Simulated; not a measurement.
# The substitutional impurity I_N in Si3N4 (P6_3/m) at charge +1, part 2 of 2

Wanted: the geometry of I_N at charge +1 in Si3N4 (P6_3/m), and the states that it brings. We take a cell of 126 host atoms with 1 N taken out and 1 I put in.

Plane-wave PAW DFT, PBEsol; relaxation and single points of a defect supercell at fixed charge in a uniform background.

So far: Starting point; Relaxing the atoms, PBEsol.

### Step 2. Relaxing the atoms, PBEsol (continued)

Level of this step: plane-wave PAW DFT, PBEsol; relaxation of all atoms of a defect supercell at fixed charge in a uniform background; PAW set soft_1.

Step by step:

```
step  energy less that of the first step (eV)  largest force component (eV/Å)
   1                                   0.0000                         44.1599
   2                                 -17.1073                         20.1099
   3                                 -26.0040                          8.5841
   4                                 -29.7485                          4.1529
   5                                 -31.5165                          1.3744
   6                                 -31.9607                          1.1006
   7                                 -32.2694                          1.1039
   8                                 -32.3828                          0.7718
   9                                 -32.4459                          0.2043
  10                                 -32.4549                          0.2364
  11                                 -32.4604                          0.0397
  12                                 -32.4610                          0.0237
  13                                 -32.4612                          0.0124
```

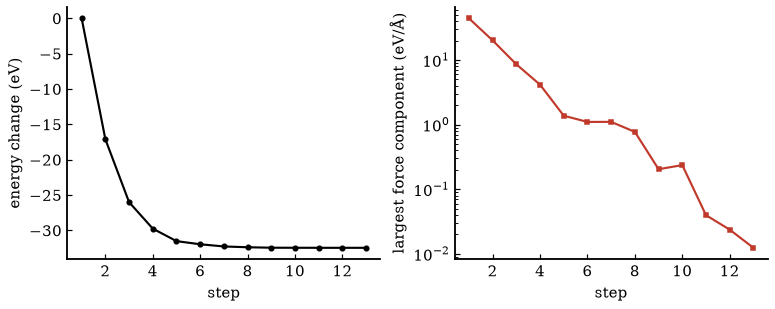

Energy and largest force along the relaxation.

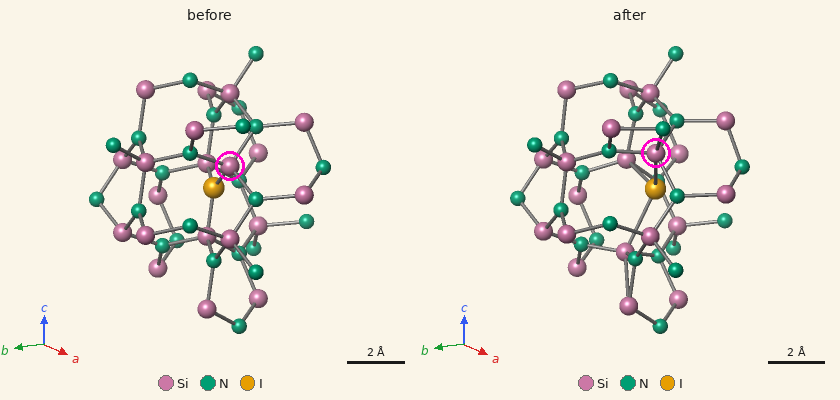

Before and after: the atoms that start within 5 Å of the centre. Si56, which moves most, is ringed if it is among them.

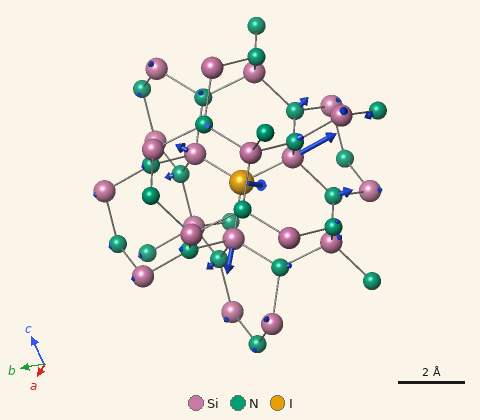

Displacements in the relaxation from the typed sites near the centre, exaggerated, the mean shift taken out; the longest in the cell stands for 0.96 Å.

The atoms that moved most (Å, from the sites as typed, ahead of the random displacement, the mean shift of all atoms taken out):

```
 atom      dx      dy      dz  length
 Si56  -0.008  -0.958   0.015   0.959
  I83   0.734  -0.192  -0.083   0.763
 Si59   0.003   0.361  -0.494   0.612
Si101   0.014   0.212   0.258   0.334
  N74  -0.025  -0.322  -0.063   0.328
 N116  -0.026  -0.272   0.084   0.285
  N76   0.045   0.214   0.009   0.219
  N81   0.019   0.212  -0.034   0.215
```

The largest force component ends at 0.0124 eV/Å, within the tolerance of 0.02 eV/Å. The energy fell by 32.46 eV, counted from the randomly displaced start.

Neighbours of I83 at the end:

```
 atom  distance (Å)
Si101         2.373
 Si59         2.517
 Si56         2.559
  N74         2.732
 N116         2.794
  N81         2.847
 N123         2.928
  N41         2.950
```

Among the atoms that came to bonding distance: Si59–Si17 2.35 Å (from 2.91); Si56–Si52 2.51 Å (from 3.00); Si56–N76 1.92 Å (from 3.09).

### Step 3. Levels and charges at this geometry

Defect states can disperse in a cell of this size, so the energy is taken again at a 2×2×2 shifted mesh, on the relaxed structure. This run also reports how far each state near the gap is spread, and the spin density at the nuclei.

The sampling is now a 2×2×2 shifted mesh.

The input, qp1_M1.point/input.yaml:

```yaml
crystal:
  checkpoint: "../qp1_M1.relax.run"
  host: checkpoint
total_charge: 1
basis:
  ecutwfc: 420
  xc_grid: 2
hamiltonian:
  xc: pbesol
  pseudopotentials: { kind: paw, paw: { folder: soft_1 }, xc_functional: pbe }
kpoints:
  mp_grid: { grid: [2, 2, 2], shift: [0.5, 0.5, 0.5] }
magnetization:
  spin_polarized: true
  initial_magnetization: 1
  spin_locking: { lock_magnetization: hard }
scf:
  occupations: { method: fermi_dirac, width: 0.01 }
  max_iter: 100
output:
  forces: true
  eigenvalues: true
  charged_corrections:
    epsilon: [4.29, 4.29, 4.37]
    static_epsilon: [8.29, 8.29, 8.25]
    defect_position: [0.576408, 0.453208, 0.583333]
  eigenstates: { localisation: true }
  populations: true
  efg: {}
checkpoint:
  read: "../qp1_M1.relax.run"
  write: "../qp1_M1.point.run"
  compress: false
  write_wavefunctions: false
  write_every: 100000
```

The run is started by

```
$ dft run input.yaml --threads 4 --pin off --max-ram 15073MiB --backend cpu --events-out ev --progress --plain --runs-dir out
```

Numbers of over 12 decimals in the logs are rounded to 6 here.

Log:

```text
[...]
crystal.checkpoint: the structure is that of <dir>, a `relax` run, at its step 13: its result, under pbesol at a charge of 1 e; 126 atoms read, 0 with a starting moment; crystal.structure_sha256 for this input is
I: output.efg is read without spin–orbit coupling, which moves field gradients at and beside such atoms by some per cent and up to a factor of two; PAW files take it under magnetization.noncollinear and magnetization.spin_orbit
[...]
Crystal: 126 atoms, lattice volume = 1318.628 Å³
Basis set: ecut = 420 eV, 25805 PW (Γ), exchange–correlation on 180×180×120 points (8 copies of the dense FFT grid, shifted against one another)
Bands: 420, of which v1, the nominal top of the filled ones, is band 294 counted from 1 (293 counted from 0)
Symmetry: 1 space group operations
[...]
k-points: 4 of 8 (time reversal used)
[...]
Starting moments: Σ|m| = 1 μB on 126 of 126 sites; this step starts from the density that it was given
[...]
iter 1 solved again at ethr=1.64e-7 eV; its pass at ethr=3.10e-3 eV (dr2=9.63e-4 eV) is discarded
[...]
SCF iter   5: F=-68018.684073 eV  HF=-68018.684073 eV  |F-HF|=2.82e-9  |Δ(HF+E_count)|=   2.43e-8  Δρ=2.25e-7 (↑2.25e-7 ↓2.13e-7)  dr2=3.46e-9  dr2_m=4.27e-11  M=1.000 μB ∫|m|=1.038 μB  ethr=5.15e-12  ⟨swp⟩=3.0  Hψ=7476  notcnv=0
SCF 1 converged in 5 iterations: F = -68018.684073 eV  dr2 = 3.46e-9
[...]
SCF converged after 5 iterations
Magnetization: 1.0000 μB (294.0000 up, 293.0000 down)
Absolute magnetization: 1.0386 μB (∫|ρ↑−ρ↓|, with the PAW one-centre terms)
[...]
Per-site moments (μB) at R_I (Å): [(0.000252349, 0.712690), (6.773214480439584e-5, 0.714531), (2.4496064061398163e-6, 0.714590), [... 123 left out ...]
Free energy (F): -68018.684073 eV
[...]
Internal energy: -68018.684073 eV  (E = F + TS)
E sigma→0 (E₀):  -68018.684073 eV
Fermi energy:    11.350883 (↑ 11.642327, ↓ 10.085580) eV
[...]
--- Forces (eV/Å), atoms counted from 1 ---
  atom   1  Si     0.00019208     0.00060744     0.00393583
  atom   2  Si     0.00345150    -0.00253288    -0.00035589
  [... 38 atoms left out ...]
  atom  41  N     -0.00697653     0.01443171     0.00140840
  [... 14 atoms left out ...]
  atom  56  Si    -0.00070021     0.00648579     0.00226449
  [... 2 atoms left out ...]
  atom  59  Si     0.00251550    -0.00803686    -0.00006101
  [... 2 atoms left out ...]
  atom  62  N     -0.00034780     0.00230154    -0.00135212
  [... 3 atoms left out ...]
  atom  66  N     -0.00304815    -0.00101640     0.00202239
  [... 16 atoms left out ...]
  atom  83  I      0.00570106    -0.00220735    -0.00443675
  [... 17 atoms left out ...]
  atom 101  Si    -0.00276815     0.00684868     0.00663818
  [... 6 atoms left out ...]
  atom 108  N      0.00498117    -0.00324860    -0.00035848
  [... 14 atoms left out ...]
  atom 123  N     -0.00169516    -0.00197292     0.00094750
  [... 1 atom left out ...]
  atom 125  N     -0.00295602     0.00100005     0.00239700
  [... 1 atom left out ...]
  max |Σ_I F_I| component: 1.44e-5 eV/Å
--- PAW observables at the nuclei: V_zz in 10²¹ V/m², potentials from the cell's mean, atoms counted from 1 ---
  [... 80 lines on atoms farther from the defect left out ...]
  atom  41  N  V_zz =    +3.467315   η = 0.9419   by run symmetry: allowed
            electrostatic potential = -516.196406 V   contact ρ = 1404.995066 e/Å³   contact ρ_s (e/Å³): all electrons +1.381765, valence +1.431884
  [... 28 lines on atoms farther from the defect left out ...]
  atom  56  Si V_zz =    +5.500148   η = 0.0503   by run symmetry: allowed
[...]
atom  59  Si V_zz =    -1.561904   η = 0.6677   by run symmetry: allowed
[...]
atom  62  N  V_zz =    -4.094825   η = 0.4495   by run symmetry: allowed
[...]
atom  66  N  V_zz =    -4.475961   η = 0.0865   by run symmetry: allowed
[...]
atom  83  I  V_zz =   +30.076916   η = 0.7103   by run symmetry: allowed
[...]
atom 101  Si V_zz =    +5.703965   η = 0.3827   by run symmetry: allowed
[...]
atom 108  N  V_zz =    -4.603850   η = 0.0436   by run symmetry: allowed
[...]
atom 123  N  V_zz =    -5.152849   η = 0.3797   by run symmetry: allowed
[...]
atom 125  N  V_zz =    -4.576142   η = 0.5965   by run symmetry: allowed
[...]
F Makov-Payne    = n/a  (the rows are of the electrons' constant alone; dft place-levels tells what screens the charge)
[...]
--- Band table (eV; the first three rows and the last of 8) ---
[...]
[... further k-points left out ...]
--- Löwdin populations: 126 sites ---
  site symbol       q [e]    m [muB]
     0     Si      2.6324     0.0020
     1     Si      2.6375     0.0000
  [... 38 atoms left out ...]
    40      N      5.8918     0.0832
  [... 14 atoms left out ...]
    55     Si      2.7805     0.0008
  [... 2 atoms left out ...]
    58     Si      3.0058     0.3586
  [... 2 atoms left out ...]
    61      N      5.8901    -0.0000
  [... 3 atoms left out ...]
    65      N      5.8925     0.0275
  [... 16 atoms left out ...]
    82      I     16.5196     0.0194
  [... 17 atoms left out ...]
   100     Si      2.8607     0.0028
  [... 6 atoms left out ...]
   107      N      5.8874     0.0001
  [... 14 atoms left out ...]
   122      N      5.9037     0.0001
  [... 1 atom left out ...]
   124      N      5.8901     0.0124
  [... 1 atom left out ...]
  spilling = 0.014048 (of n_electrons = 587.000000)
```

The job ended after 8 min (4 threads of Arm Neoverse V1, shared host; peak memory 10 GiB).

Under PBEsol at a 2×2×2 shifted mesh the largest force component on this structure is 0.01 eV/Å.

From eigenstates.tsv, first k-point; energies on the run's zero. The participation number counts the atoms that a state is spread over, of 126; bands count from 0.

```
spin  band  energy (eV)  occupation  participation  largest share on  share
down   287        7.866        1.00           29.1              N103   0.13
down   288        7.930        1.00           54.3               N61   0.05
down   289        8.015        1.00           33.4               N24   0.09
down   290        8.068        1.00           40.8              N105   0.08
down   291        8.139        1.00           47.9               N63   0.06
down   292        8.270        1.00           19.9               I83   0.11
down   293       11.907        0.00           10.0              Si59   0.26
down   294       12.517        0.00           20.6             Si101   0.15
down   295       12.658        0.00           35.8              Si56   0.08
down   296       12.789        0.00           48.3              Si56   0.08
down   297       12.819        0.00           83.9             Si101   0.04
  up   288        7.924        1.00           52.2               N61   0.05
  up   289        7.997        1.00           37.2               N66   0.07
  up   290        8.062        1.00           38.6              N105   0.09
  up   291        8.130        1.00           46.4               N63   0.06
  up   292        8.261        1.00           20.5               I83   0.10
  up   293       10.799        1.00            7.7              Si59   0.30
  up   294       12.497        0.00           19.8             Si101   0.16
  up   295       12.639        0.00           36.7              Si56   0.08
  up   296       12.767        0.00           42.3              Si56   0.08
  up   297       12.796        0.00           88.4             Si101   0.03
  up   298       12.928        0.00           68.5               I83   0.05
```

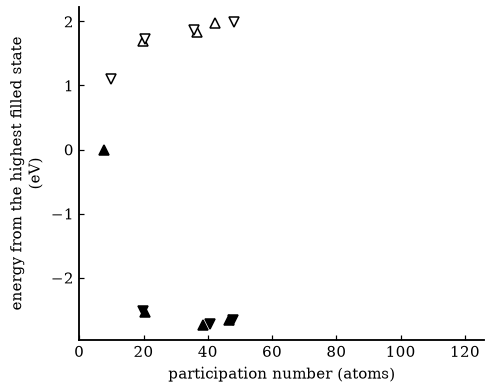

States next to the filling edge at the first k-point: energy against spread. Filled marks are occupied, open marks empty; triangles up and down are the spins.

Under PBEsol at the first k-point of a 2×2×2 shifted mesh, the highest filled state is spin up, spread over 8 of 126 atoms, and the lowest empty one, 1.11 eV above it, is spin down, spread over 10 of 126 atoms.

Löwdin populations of the atoms near the centre, and their excess over far atoms of the same element, which can also hold differences between inequivalent host sites (the log counts sites from 0):

```
 atom  distance from the centre (Å)  electrons  excess
  I83                          0.77     16.520       -
Si101                          2.07      2.861   0.225
 Si59                          2.35      3.006   0.370
 Si56                          2.70      2.780   0.144
 N108                          2.90      5.887  -0.015
  N66                          2.90      5.892  -0.010
  N41                          2.94      5.892  -0.011
  N62                          2.95      5.890  -0.013
```

The largest moments in the atoms' spheres: Si59 0.07, N41 0.06, N24 0.03, N39 0.03, Si17 0.03, N81 0.02 μB.

Isotropic hyperfine couplings from the contact spin densities (Fermi contact term with core polarisation, no dipolar part), the largest:

```
atom  isotope  distance from the centre (Å)  contact spin density (e/Å³)  A (MHz)
Si59     29Si                          2.35                         2.33   -306.5
Si14     29Si                          3.45                        0.914   -120.3
Si54     29Si                          3.38                        0.517    -68.1
 N41      14N                          2.94                         1.38     66.2
Si96     29Si                          4.50                        0.502    -66.1
 I83     127I                          0.77                        0.340     45.4
 N81      14N                          2.99                        0.688     32.9
 N39      14N                          5.00                        0.570     27.3
Si17     29Si                          4.39                        0.190    -25.0
 N24      14N                          4.97                        0.242     11.6
```

From the caveats of place-levels on the PBEsol run of this state at a 2×2×2 shifted mesh, each cut to its opening words:

- charge +1 (1 μB): it parts from the run at its places by a charge that spreads by about 1.6 Å along one vector (1.5 Å or more is wide), by the spins about the atoms, where the [...]
- charge +1 (1 μB): the far atoms show a dipole or second moment of the defect's charge, for which the correction takes or leaves out 0.077 eV: further moments aren't read, and [...]
- charge +1 (1 μB): flagged: stability check not made

### Step 4. Summary of results

```json
{
 "charge": "+1",
 "total moment": "1.00 μB, locked in the input",
 "energy gained in the first finished relaxation of this state as set up": "32.46 eV, from the randomly displaced start",
 "largest displacement from the ideal sites": "0.96 Å",
 "neighbours of I83": "Si 2.37, Si 2.52, Si 2.56, N 2.73, N 2.79, N 2.85 Å",
 "correction by place-levels, image charge and alignment (PBEsol)": "0.52 eV",
 "move of I83 off its site": "0.76 Å",
 "highest filled state at the first k-point": "spin up, spread over 8 of 126 atoms",
 "lowest empty state at the first k-point": "1.11 eV above it, spin down, spread over 10 of 126 atoms",
 "largest contact hyperfine coupling": "-306 MHz (29Si, Si59)"
}
```

In words: At charge +1 the cell relaxes by 32.46 eV from its start (a figure that depends in part on that start) in its first finished relaxation; after the last one (PBEsol) atoms stand up to 0.96 Å from the ideal sites; at the first k-point the highest filled state is spread over 8 of 126 atoms and the lowest empty one lies 1.11 eV above it. place-levels (PBEsol) holds charge +1 at 1 μB, and puts (+2/+1) at 2.55 eV and (+1/0) at 2.63 eV above the valence top, with a gap of 4.19 eV. The energy fell by 32.461 eV from the randomly displaced start; against the sites as typed, Si56 ends farthest off, by 0.96 Å, once the mean shift is taken out. I83 ends 0.77 Å from where it was put, so the defect's name tells the start alone. Against a neutral run at the same places, place-levels reads the difference in charge as wide (1.64 Å where it is widest against the cell, wide from 1.51 Å); the carrier so read can be that of either run. Limits: the images are only 8.7 Å apart; PBEsol makes the gap too small and tends to spread out bound carriers; spin–orbit coupling, which can matter with heavy atoms, is left out.

[Logs are printed without paths, hosts, clocks, repeated set-up lines and the standing remarks that a program may print on its own settings, such as how far it seeks lower states.]

[Hosts, paths, dates, database ids (printed as entryN), source tags and the programs' standing remarks are cut or masked in the printed files.]

[A defect's name tells the site on which it was built; relaxed atoms can leave that site.]

[For some hosts the program warned that the k-mesh of the response run may be too coarse for force constants and the static dielectric constant; such warnings are not shown here.]
